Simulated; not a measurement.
## InP (F-43m): converging the G0W0 gap

Aim: see how the G0W0 gap of InP (F-43m) on PBE moves with empty bands and screening cutoff, and what each rung costs.

Main program and level: unnamed code; G0W0 on PBE, plane waves, PAW.

## 1. Set-up

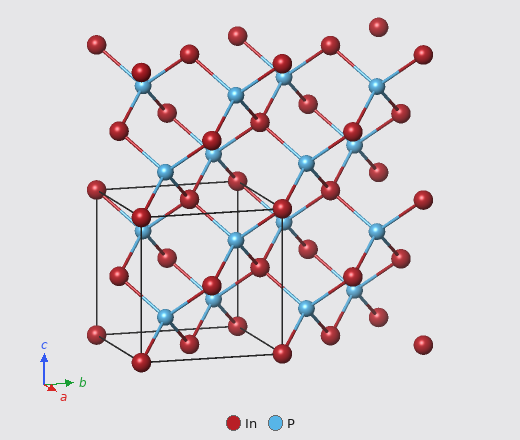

Start, viewed slightly off an axis; indium red, phosphorus blue. 1×2×2 cells are drawn. This picture shows the conventional cell, with its axes. Bonds to atoms that aren't drawn are left out. Some periodic images of atoms are drawn too.

The cell and positions come from the Crystallography Open Database and are kept as given unless a step says otherwise.

## 2. 210 empty bands, screening to 150 eV

G0W0 replaces the xc potential by the self-energy, built once from these orbitals. Only a window of levels is corrected, while the sums run over the empty bands that the input names. This step takes hard PAW files.

input.yaml reads:

```yaml
crystal:
  lattice:
    - [0.0, 2.93435, 2.93435]
    - [2.93435, 0.0, 2.93435]
    - [2.93435, 2.93435, 0.0]
  atoms:
    - { symbol: In, position: [0.0, 0.0, 0.0] }
    - { symbol: P, position: [0.25, 0.25, 0.25] }
kpoints:
  mp_grid: { grid: [8, 8, 8] }
hamiltonian:
  xc: pbe
  pseudopotentials: { kind: paw, source: dft }
scf:
  occupations: { method: fixed }
gw:
  n_empty_bands: 210
  ecut_chi: 150
  qp_bands: [v2, c2]
  qp_kpoints: band_edges
  screening: { model: contour_deformation }
```

Launch:

```
$ dft run input.yaml --threads 3 --pin off --max-ram 92160MiB --backend cuda --events-out ev --progress --plain --runs-dir out --devices 1 --max-vram 13GiB
```

Numbers of over 12 decimals in the logs are rounded to 6 here.

The log of the run:

```text
GPUs: using 1 of 1 available (devices: 1).
Engine: dft, x86_64-unknown-linux-gnu
Pseudopotentials: kind: paw
Pseudopotential: In, paw, valence charge 21, recommended cutoff 710 eV (normal), In.paw
Pseudopotential: P, paw, valence charge 5, recommended cutoff 600 eV (normal), P.paw
Functional definition: PBE
  parameter kappa = 0.804
  parameter beta = 0.066725
  exchange = pbe_x(kappa = kappa, mu = beta*pi^2/3)
  correlation = pbe_c(beta = beta)
device memory: the entry about to start is reckoned to put 0.9 GiB on a device that reports 52.5 GiB free (of which the cap on the GPU budget leaves the run 13.0 GiB)
GPU FFT provider: cuFFT
GPU libraries: cuBLAS 13.8.2, cuFFT 12.4.0, cuSOLVER 12.3.4
Crystal: 2 atoms, lattice volume = 50.532 Å³
Basis set: ecut = 710 eV, 2109 PW (Γ)
Bands: 17, of which v1, the nominal top of the filled ones, is band 13 counted from 1 (12 counted from 0)
Symmetry: 24 space group operations
Space group: F-43m (ITA 216), of the structure as read, at distance tolerance 3.7e-5 Å
k-points: 29 of 512 (time reversal used)
Non-local potential: In, projectors of the file, l = 0: 3, l = 1: 3, l = 2: 2, l = 3: 2
Non-local potential: P, projectors of the file, l = 0: 2, l = 1: 2, l = 2: 1
PAW form: soft (Blöchl's): semilocal exchange-correlation on the pseudo side does not see the compensation charge
PAW one-centre angular grid: In, 590 points (default); XC on 64 Gauss nodes
PAW one-centre angular grid: P, 110 points (default); XC on 64 Gauss nodes
Initial density: superposition of atomic densities (chi_scale 0.1, normalization cell, long waves kept (reshape's long-wave potential 0.00 eV rms))
Initial wavefunctions: pseudopotential atomic-orbital guess
GPU buffer pool allocated for 91125 grid points (all kernels)
GPU transforms: local potential and band sums: pruned to the plane-wave sphere, on 40×40×40
Functional: x = pbe(κ = 0.804, μ = 0.219515), c = pbe(β = 0.066725)
SCF iter   1: F=—  HF=-9723.576330 eV  |F-HF|=—  |Δ(HF+E_count)|=         —  Δρ=3.38e-2  dr2=8.56e-1  ethr=3.10e-3  ⟨swp⟩=5.0  Hψ=2249  notcnv=0  defer=48
preconditioner: auto → none  [insulator: Δε(μ)=0.967 eV  Ē_g=14.509 eV  n_scr=14 (ndim 8)  ℏωp=22.2 eV  f_vac=0.001  ε∞_Penn≈3.3]
SCF iter   2: F=—  HF=-9723.372439 eV  |F-HF|=—  |Δ(HF+E_count)|=   2.04e-1  Δρ=1.62e-2  dr2=9.34e-2  ethr=3.10e-3  ⟨swp⟩=3.0  Hψ=923  notcnv=0  defer=48
SCF iter   3: F=—  HF=-9723.362266 eV  |F-HF|=—  |Δ(HF+E_count)|=   1.02e-2  Δρ=6.63e-3  dr2=1.55e-2  ethr=3.59e-4  ⟨swp⟩=2.5  Hψ=723  notcnv=0  defer=56
SCF iter   4: F=—  HF=-9723.362706 eV  |F-HF|=—  |Δ(HF+E_count)|=   4.40e-4  Δρ=1.32e-3  dr2=4.37e-4  ethr=5.96e-5  ⟨swp⟩=3.0  Hψ=817  notcnv=0  defer=53
SCF iter   5: F=—  HF=-9723.362771 eV  |F-HF|=—  |Δ(HF+E_count)|=   6.49e-5  Δρ=2.76e-4  dr2=1.73e-5  ethr=1.68e-6  ⟨swp⟩=2.0  Hψ=816  notcnv=0  defer=53
SCF iter   6: F=—  HF=-9723.362791 eV  |F-HF|=—  |Δ(HF+E_count)|=   1.99e-5  Δρ=4.54e-5  dr2=6.77e-7  ethr=6.64e-8  ⟨swp⟩=2.0  Hψ=618  notcnv=0  defer=31
SCF iter   7: F=-9723.362791 eV  HF=-9723.362791 eV  |F-HF|=3.53e-10  |Δ(HF+E_count)|=   1.73e-7  Δρ=6.71e-6  dr2=1.40e-8  ethr=3.85e-10  ⟨swp⟩=6.2  Hψ=2257  notcnv=0
SCF 1 converged in 7 iterations: F = -9723.362791 eV  dr2 = 1.40e-8
  greatest PAW one-centre occupation: 0.995 electrons in one spin orbital (limit 2), on the In atom at site 0 (counted from 0), in its partial waves of l = 0
device memory: the entry about to start is reckoned to put 1.0 GiB (of the 1.1 GiB reckoned in all, the device holds 0.1 GiB already) on a device that reports 58.7 GiB free (of which the cap on the GPU budget leaves the run 12.9 GiB)
NSCF: frozen V_eff on 29 k-points, pencils in batches of 32, up to order 68
the band table was solved once the SCF had ended and its energy, with any forces and stress, was formed, with the checks that follow a solve (2754 applications of the Hamiltonian). They found nothing against the state; the energy, forces and stress were not computed again (output.eigenvalues in the input reference)
device memory: the entry about to start is reckoned to put 4.6 GiB on a device that reports 59.4 GiB free (of which the cap on the GPU budget leaves the run 13.0 GiB)
NSCF: frozen V_eff on 29 k-points
G₀W₀ screening: q 1/29
[... further progress lines ...]
SCF converged after 7 iterations
Free energy (F): -9723.362791 eV
Harris-Foulkes:  -9723.362791 eV  (|F-HF|=3.53e-10)
Internal energy: -9723.362791 eV  (E = F + TS)
E sigma→0 (E₀):  -9723.362791 eV
Fermi energy:    7.951817 eV
--- Per-component energies (eV) ---
  E_band       = -641.863491
  E_kinetic    = 970.372781
  E_local      = -6479.019087  (includes V_loc(G=0)·N_el)
  E_nonlocal   = 1546.618985
  E_hartree    = 2309.182514
  E_xc         = -337.304988
  E_vxc        = -370.697868  (∫ρ·V_xc dr)
  E_paw        = -4905.457685  (= ΣΔE_a)
  E_vpaw       = -927.511656  (= ΣTr[D̂ρ^β])
  E_aug_tail   = 0.000042  (compensation charges beyond the density's cutoff)
  E_ewald      = -2827.755353
  E_smearing   = -0.000000  (= −TS)
  E_closure    = 0.000000  (closes the sum)
  Σ components = -9723.362791   (vs F -9723.362791, Δ=0.00e0)
--- Band table (eV; the first three rows and the last of 29) ---
  k-point 0: bands = [... 9 lower, -3.5383, 7.9518, 7.9518, 7.9518, 8.6449, 12.0434, 12.0434, 12.0434]
[...]
bands read: the sum over 223 bands ends inside a degenerate multiplet in 6 slots, whose members it reads at an even weight; the widest, k=0: bands 223 to 225 (counted from 1) at 1/3 each
  gw.qp_kpoints: band_edges: 14 of 29 stored k-points solved, in 1 pass; an edge of the gap read off the rows below is read off those points alone
    valence top: of the k-points left out ik 10 came nearest to being solved in a further pass, in band 13 (counted from 1, as in the quasiparticle table): it holds the edge there only if its correction is more favourable than any solved in that band by at least 0.601 eV; those differ by 0.110 eV
    conduction bottom: of the k-points left out ik 18 came nearest to being solved in a further pass, in band 14 (counted from 1, as in the quasiparticle table): it holds the edge there only if its correction is more favourable than any solved in that band by at least 1.260 eV; those differ by 0.241 eV
  `?` marks the rows in doubt; gw_qp.tsv's column doubts and the gw_qp event give each row's grounds
    ik  band        ε_KS         Σx   Σc(E_QP)       V_xc       Z   E_QP_lin       E_QP  E_QP is
     0    12      7.9518   -16.5773     1.0252   -15.0698  0.7437     7.4548     7.4696  root
     0    13      7.9518   -16.5773     1.0252   -15.0698  0.7437     7.4548     7.4696  root
     0    14      8.6449   -10.5187    -3.5303   -14.0837  0.7681     8.6797     8.6796  root
     0    15     12.0434    -7.1324    -4.3242   -11.5520  0.7558    12.1392    12.1388  root
     1    12      7.7673   -16.4197     1.0960   -14.8293  0.7430     7.2565     7.2728  root
     1    13      7.7673   -16.4197     1.0960   -14.8293  0.7430     7.2565     7.2728  root
     1    14      9.5932   -10.2545    -3.5636   -13.8498  0.7608     9.6249     9.6249  root
     1    15     12.1929    -7.4606    -4.3475   -11.8735  0.7501    12.2584    12.2581  root
     2    12      7.3987   -16.2136     1.2607   -14.4345  0.7408     6.8605     6.8803  root ?
     2    13      7.3987   -16.2136     1.2607   -14.4345  0.7408     6.8605     6.8803  root ?
     2    14      9.7395    -9.1139    -3.8361   -13.0142  0.7655     9.8039     9.8037  root
     2    15     12.7404    -7.1118    -4.5742   -11.7911  0.7425    12.8460    12.8455  root
     3    12      7.0980   -16.0989     1.4003   -14.1620  0.7385     6.5385     6.5616  root ?
     3    13      7.0980   -16.0989     1.4003   -14.1620  0.7385     6.5385     6.5616  root ?
     3    14      9.5365    -9.0171    -3.7982   -12.8735  0.7683     9.5948     9.5947  root
     3    15     12.8079    -6.8374    -4.5551   -11.4806  0.7430    12.8963    12.8960  root
     4    12      6.9869   -16.0625     1.4521   -14.0676  0.7376     6.4198     6.4441  root ?
     4    13      6.9869   -16.0625     1.4521   -14.0676  0.7376     6.4198     6.4441  root ?
     4    14      9.4457    -9.0536    -3.7740   -12.8828  0.7690     9.5010     9.5008  root
     4    15     12.7608    -6.7372    -4.5193   -11.3366  0.7448    12.8412    12.8409  root
     5    12      7.4402   -16.1228     1.2108   -14.3995  0.7414     6.9087     6.9278  root ?
     5    13      7.4402   -16.1228     1.2108   -14.3995  0.7414     6.9087     6.9278  root ?
     5    14     10.1216   -10.6582    -3.6540   -14.3613  0.7532    10.1707    10.1706  root
     5    15     11.4084    -6.8878    -4.1279   -11.0530  0.7642    11.4458    11.4457  root
     8    12      6.1740   -15.5849     1.6346   -13.3965  0.7303     5.5924     5.6203  root ?
     8    13      6.7340   -15.9016     1.5544   -13.7929  0.7352     6.1527     6.1797  root ?
     8    14     10.2764    -9.1578    -3.9324   -13.1671  0.7601    10.3535    10.3532  root
     8    15     12.3717    -6.5006    -4.4171   -10.9484  0.7492    12.4025    12.4024  root
    11    12      6.8834   -15.6242     1.3826   -13.7052  0.7378     6.3235     6.3470  root ?
    11    13      7.7168   -16.4578     1.1357   -14.8220  0.7426     7.1998     7.2168  root
    11    14     10.2704    -9.8027    -3.9462   -13.8424  0.7552    10.3642    10.3639  root
    11    15     12.1105    -7.4734    -4.2578   -11.7635  0.7522    12.1427    12.1427  root
    12    12      6.5522   -15.7302     1.6203   -13.5509  0.7327     5.9648     5.9933  root ?
    12    13      6.5522   -15.7302     1.6203   -13.5509  0.7327     5.9648     5.9933  root ?
    12    14     10.4435    -7.0913    -3.8861   -10.9812  0.7709    10.4473    10.4473  root
    12    15     11.0759    -8.5576    -4.2340   -12.8588  0.7498    11.1433    11.1431  root
    17    12      5.8859   -15.5272     1.9315   -13.0121  0.7239     5.2662     5.3023  root ?
    17    13      5.8859   -15.5272     1.9315   -13.0121  0.7239     5.2662     5.3023  root ?
    17    14      9.8727    -6.8293    -3.6962   -10.4555  0.7759     9.8029     9.8026  root
    17    15     10.5872    -7.7089    -4.0382   -11.7813  0.7623    10.6213    10.6213  root
    20    12      5.6464   -15.4561     2.0418   -12.8241  0.7203     5.0174     5.0562  root ?
    20    13      5.6464   -15.4561     2.0418   -12.8241  0.7203     5.0174     5.0562  root ?
    20    14      9.7245    -6.5792    -3.6383   -10.1045  0.7776     9.6119     9.6115  root
    20    15     10.2229    -7.8805    -3.9228   -11.8442  0.7661    10.2638    10.2637  root
    23    12      5.2756   -15.3454     2.1013   -12.6671  0.7128     4.6626     4.6987  root ?
    23    13      6.3311   -15.5941     1.7005   -13.3240  0.7311     5.7302     5.7615  root ?
    23    14     11.1151    -8.9829    -4.2826   -13.3937  0.7497    11.2439    11.2432  root
    23    15     12.1372    -6.2577    -4.2887   -10.5250  0.7535    12.1158    12.1158  root
    27    12      5.3149   -15.3454     2.1848   -12.5676  0.7135     4.6805     4.7218  root ?
    27    13      5.3268   -14.9545     2.1066   -12.2555  0.7155     4.6932     4.7343  root ?
    27    14     10.6446    -6.8614    -3.8689   -10.6621  0.7676    10.5766    10.5764  root
    27    15     11.0535    -8.1371    -4.2274   -12.4621  0.7543    11.1515    11.1512  root
    28    12      5.0181   -15.3199     2.3568   -12.3682  0.7047     4.3804     4.4232  root ?
    28    13      5.0609   -14.6379     2.2039   -11.8416  0.7089     4.4259     4.4685  root ?
    28    14     12.2432    -6.9487    -4.3028   -11.2294  0.7443    12.2212    12.2212  root
    28    15     12.3175    -9.0174    -4.9617   -14.2075  0.7199    12.5487    12.5458  root
```

Run time: 55 s. Hardware: 1 × NVIDIA H100 80GB HBM3 (shared by 6 runs) with 3 threads of AMD EPYC 7R13 (Zen 3), shared host; peak memory 1.7 GiB.

Numbers from this step:

```yaml
bands_summed: 223
rpa_eps_infinity_on_this_mesh_eigenvalues: 14.26, 14.26, 14.26
plane_waves_in_the_screening_matrix: 181
q_points_in_the_mesh: 512
g0w0_gap_on_the_mesh: 1.210 eV
k_of_the_valence_top: 0, 0, 0
k_of_the_conduction_bottom: 0, 0, 0
starting_gap_on_the_mesh: 0.6931 eV
z_at_the_valence_top: 0.7437
z_at_the_conduction_bottom: 0.7681
least_direct_g0w0_gap_on_the_computed_points: 1.210 eV
```

The gap on the mesh goes from 0.69 eV to 1.21 eV, a correction of +0.52 eV. Between the two edge states, bare exchange in place of the xc potential would open the gap by 5.07 eV, and correlation takes back 4.56 eV.

## 3. 453 empty bands, screening to 250 eV

Bands and screening cutoff are moved together, since each hides the error of the other.

input.yaml: that of step 2 with these lines changed.

```diff
@@ -16,4 +16,4 @@
 gw:
-  n_empty_bands: 210
-  ecut_chi: 150
+  n_empty_bands: 453
+  ecut_chi: 250
   qp_bands: [v2, c2]
```

The log of the run:

```text
GPUs: using 1 of 1 available (devices: 1).
[...]
GPU FFT provider: cuFFT
GPU libraries: cuBLAS 13.8.2, cuFFT 12.4.0, cuSOLVER 12.3.4
Crystal: 2 atoms, lattice volume = 50.532 Å³
Basis set: ecut = 710 eV, 2109 PW (Γ)
Bands: 17, of which v1, the nominal top of the filled ones, is band 13 counted from 1 (12 counted from 0)
Symmetry: 24 space group operations
[...]
k-points: 29 of 512 (time reversal used)
[...]
GPU buffer pool allocated for 91125 grid points (all kernels)
[...]
SCF iter   1: F=—  HF=-9723.576330 eV  |F-HF|=—  |Δ(HF+E_count)|=         —  Δρ=3.38e-2  dr2=8.56e-1  ethr=3.10e-3  ⟨swp⟩=5.0  Hψ=2249  notcnv=0  defer=48
[...]
SCF iter   7: F=-9723.362791 eV  HF=-9723.362791 eV  |F-HF|=3.53e-10  |Δ(HF+E_count)|=   1.73e-7  Δρ=6.71e-6  dr2=1.40e-8  ethr=3.85e-10  ⟨swp⟩=6.2  Hψ=2257  notcnv=0
SCF 1 converged in 7 iterations: F = -9723.362791 eV  dr2 = 1.40e-8
[...]
NSCF: frozen V_eff on 29 k-points, pencils in batches of 32, up to order 68
[...]
NSCF: frozen V_eff on 29 k-points
G₀W₀ screening: q 1/29
[... further progress lines ...]
SCF converged after 7 iterations
Free energy (F): -9723.362791 eV
[...]
Internal energy: -9723.362791 eV  (E = F + TS)
E sigma→0 (E₀):  -9723.362791 eV
Fermi energy:    7.951817 eV
[...]
--- Band table (eV; the first three rows and the last of 29) ---
  k-point 0: bands = [... 9 lower, -3.5383, 7.9518, 7.9518, 7.9518, 8.6449, 12.0434, 12.0434, 12.0434]
[...]
1    12      7.7673   -16.4197     1.0153   -14.8293  0.7426     7.1617     7.1922  root ?
     1    13      7.7673   -16.4197     1.0153   -14.8293  0.7426     7.1617     7.1922  root ?
     1    14      9.5932   -10.2545    -3.6579   -13.8498  0.7604     9.5307     9.5306  root
     1    15     12.1929    -7.4606    -4.4179   -11.8735  0.7498    12.1879    12.1879  root
     2    12      7.3987   -16.2136     1.1866   -14.4345  0.7404     6.7700     6.8062  root ?
     2    13      7.3987   -16.2136     1.1866   -14.4345  0.7404     6.7700     6.8062  root ?
     2    14      9.7395    -9.1139    -3.9213   -13.0142  0.7651     9.7186     9.7186  root
     2    15     12.7404    -7.1118    -4.6391   -11.7911  0.7422    12.7807    12.7806  root
     3    12      7.0980   -16.0989     1.3313   -14.1620  0.7381     6.4509     6.4925  root ?
     3    13      7.0980   -16.0989     1.3313   -14.1620  0.7381     6.4509     6.4925  root ?
     3    14      9.5365    -9.0171    -3.8819   -12.8735  0.7680     9.5110     9.5110  root
     3    15     12.8079    -6.8374    -4.6155   -11.4806  0.7429    12.8356    12.8356  root
[...]
23    13      6.3311   -15.5941     1.6448   -13.3240  0.7307     5.6527     5.7058  root ?
[...]
27    12      5.3149   -15.3454     2.1407   -12.5676  0.7132     4.6134     4.6778  root ?
    27    13      5.3268   -14.9545     2.0634   -12.2555  0.7152     4.6279     4.6911  root ?
[...]
27    15     11.0535    -8.1371    -4.3064   -12.4621  0.7540    11.0722    11.0722  root
    28    12      5.0181   -15.3199     2.3154   -12.3682  0.7044     4.3173     4.3818  root ?
    28    13      5.0609   -14.6379     2.1634   -11.8416  0.7087     4.3651     4.4280  root
    28    14     12.2432    -6.9487    -4.3643   -11.2294  0.7440    12.1600    12.1597  root
    28    15     12.3175    -9.0174    -5.0592   -14.2075  0.7194    12.4492    12.4484  root
```

Run time: 2.6 min. Hardware: 1 × NVIDIA H100 80GB HBM3 (shared by 6 runs) with 3 threads; peak memory 3.1 GiB.

Numbers from this step:

| Item | Value |
| --- | --- |
| bands summed | 466 |
| RPA ε∞ on this mesh (eigenvalues) | 14.26, 14.26, 14.26 |
| plane waves in the screening matrix | 459 |
| q-points in the mesh | 512 |
| G0W0 gap on the mesh | 1.196 eV |
| k of the valence top | 0, 0, 0 |
| k of the conduction bottom | 0, 0, 0 |
| starting gap on the mesh | 0.6931 eV |
| Z at the valence top | 0.7433 |
| Z at the conduction bottom | 0.7677 |
| least direct G0W0 gap on the computed points | 1.196 eV |

Against the run with 8×8×8 mesh, 210 empty bands, screening to 150 eV, hard PAW files, the gap moves by −0.014 eV.

(Continued in part 2 of 2.)

[Paths, hosts, dates, memory and timing lines, banners, echoed tables and standing remarks are left out of the program output.]

[Logs are printed without paths, hosts, clocks, repeated set-up lines and the standing remarks that a program may print on its own settings, such as how far it seeks lower states.]

[Runs of the session that timed out or met a known fault of the program may be left out.]

[Cells called generated may have been cut or substituted from an entry of the Crystallography Open Database or the Materials Project.]

[Hosts, paths, dates, database ids (printed as entryN), source tags and the programs' standing remarks are cut or masked in the printed files.]
